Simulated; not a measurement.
# Charge states of H_i in BP

An H interstitial, placed at a bond centre next to P (H_i) in BP (F4̄3m), in a supercell of 54 atoms. The energies are r²SCAN results of an electronic-structure code. Formation energies are given with chemical potentials of the pure elements. The solid line is the lowest formation energy, dotted lines continue each charge state, and the slope is the charge.

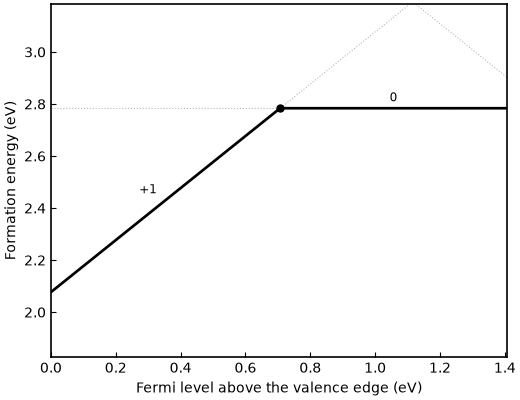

As the Fermi level rises through the gap, the lowest state goes +1 → 0. The transition level is ε(+1/0) = 0.71 eV above the valence edge. ε(0/−1) lies less than 0.2 eV outside the gap, too little to rule it out inside.

| charge state | formation energy at the valence edge (eV) | at the conduction edge (eV) |
| --- | --- | --- |
| +1 | 2.08 | 3.48 |
| 0 | 2.78 | 2.78 |
| −1 | 4.31 | 2.90 |

Charge states from +1 to −1 were run. Only this site was run; in some charge states another one may be lower. Charged states carry corrections for the periodic images and the potential's zero, of up to 0.28 eV. The gap is 1.41 eV in r²SCAN, as a rule still less than the measured one. The chemical potential of H is that of the pure element; where a compound with the host's elements holds it more firmly, the true limit is lower, which raises all these energies alike and leaves the levels alone.

Unless a measurement is named, the values are calculated.

Wall times in the study that this comes from, which may hold more runs than are used here, all on 4 threads of Intel Xeon Platinum 8259CL at 2.50GHz (Skylake/Cascade Lake), shared host:

| run | level | formula | atoms | charge | k-mesh | cutoff | runs | wall time |
| --- | --- | --- | --- | --- | --- | --- | --- | --- |
| relaxation of atoms | r2SCAN | B27P27H | 55 | -1 | 2×2×2 | 500 eV | 1 | 2.6 min |
| relaxation of atoms | r2SCAN, spin-polarised | B27P27H | 55 | 0 | 2×2×2 | 500 eV | 1 | 6.5 min |
| relaxation of atoms | r2SCAN | B27P27H | 55 | +1 | 2×2×2 | 500 eV | 1 | 3.2 min |
| relaxation of atoms | r2SCAN, spin-polarised | B27P27H | 55 | -1 | 2×2×2 | 500 eV | 1 | 6.3 min |
| relaxation of atoms | r2SCAN | BP | 2 | 0 | 6×6×6 | 500 eV | 1 | 1.3 s |
| SCF, from a saved state | r2SCAN | B27P27H | 55 | -1 | 2×2×2 | 500 eV | 1 | 26 s |
| SCF, from a saved state | r2SCAN, spin-polarised | B27P27H | 55 | 0 | 2×2×2 | 500 eV | 3 | 65 to 81 s each |
| SCF and fields at the nuclei, from a saved state | r2SCAN, spin-polarised | B27P27H | 55 | 0 | 2×2×2 | 500 eV | 1 | 41 s |
| SCF, from a saved state | r2SCAN | B27P27H | 55 | +1 | 2×2×2 | 500 eV | 1 | 19 s |
| SCF and fields at the nuclei, from a saved state | r2SCAN, spin-polarised | B27P27H | 55 | -1 | 2×2×2 | 500 eV | 1 | 42 s |
| SCF and bands | r2SCAN | BP | 2 | 0 | 6×6×6 | 500 eV | 1 | 2 s |
| place-levels (post-processing) | r2SCAN | B27P27H | 55 | 0 | – | – | 1 | 0.6 s |

Each time is that of one step. Some steps read the files of earlier runs, which need not all be listed here.
